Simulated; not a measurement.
# Charge states of V_O in Al₂O₃

An O vacancy (V_O) in Al₂O₃ (R3̄c), in a supercell of 80 atoms. The total energies were computed with PBE. Formation energies are given with chemical potentials of the pure elements. For O this is the O-rich limit, where the defect costs the most; under Al-rich conditions every energy is 4.95 eV lower. Each straight piece belongs to one charge state, whose charge is the slope; dots mark the transition levels.

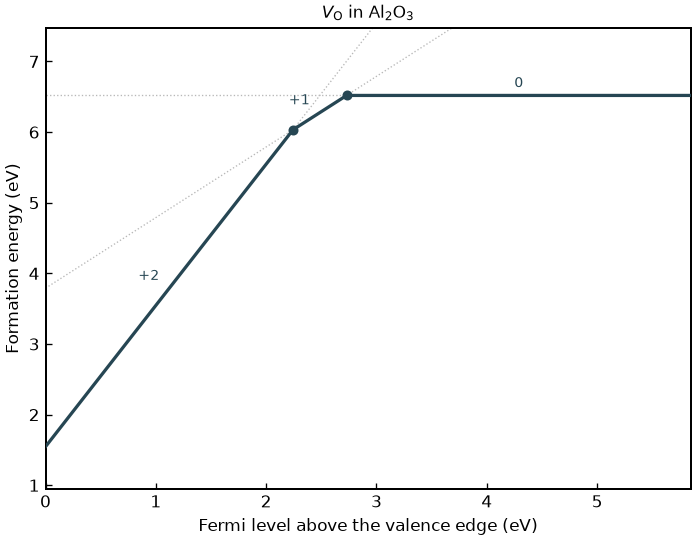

From the valence edge to the conduction edge the lowest charge state goes +2 → +1 → 0. The transition levels are ε(+2/+1) = 2.24 eV and ε(+1/0) = 2.73 eV above the valence edge.

Charge states from +2 to 0 were run. The corrections for finite cell size reach 0.60 eV. PBE gives a gap of 5.85 eV, probably less than the measured one, and it can misplace deep levels by an eV or more.

Measured cost of this study's runs, whether or not they are used above, all on 4 threads of Arm Neoverse V2, shared host:

| run | level | formula | atoms | charge | k-mesh | cutoff | runs | wall time |
| --- | --- | --- | --- | --- | --- | --- | --- | --- |
| relaxation of atoms | PBE | Al32O47 | 79 | 0 | 1×1×1 | 420 eV | 1 | 21 s |
| relaxation of atoms | PBE, spin-polarised | Al32O47 | 79 | +1 | 1×1×1 | 420 eV | 1 | 36 s |
| relaxation of atoms | PBE | Al32O47 | 79 | +2 | 1×1×1 | 420 eV | 1 | 21 s |
| relaxation of atoms | PBE | Al2O3 | 10 | 0 | 2×2×2 | 420 eV | 1 | 0.98 s |
| SCF, from a saved state | PBE | Al32O47 | 79 | 0 | 1×1×1 | 420 eV | 3 | 3.8 to 6.5 s each |
| SCF and fields at the nuclei, from a saved state | PBE, spin-polarised | Al32O47 | 79 | +1 | 1×1×1 | 420 eV | 1 | 13 s |
| SCF, from a saved state | PBE | Al32O47 | 79 | +2 | 1×1×1 | 420 eV | 1 | 3.9 s |
| SCF and bands | PBE | Al2O3 | 10 | 0 | 2×2×2 | 420 eV | 1 | 2.3 s |
| place-levels (post-processing) | PBE | Al32O47 | 79 | 0 | – | – | 1 | 0.26 s |

Each time is that of one step. Some steps read the files of earlier runs, which need not all be listed here.
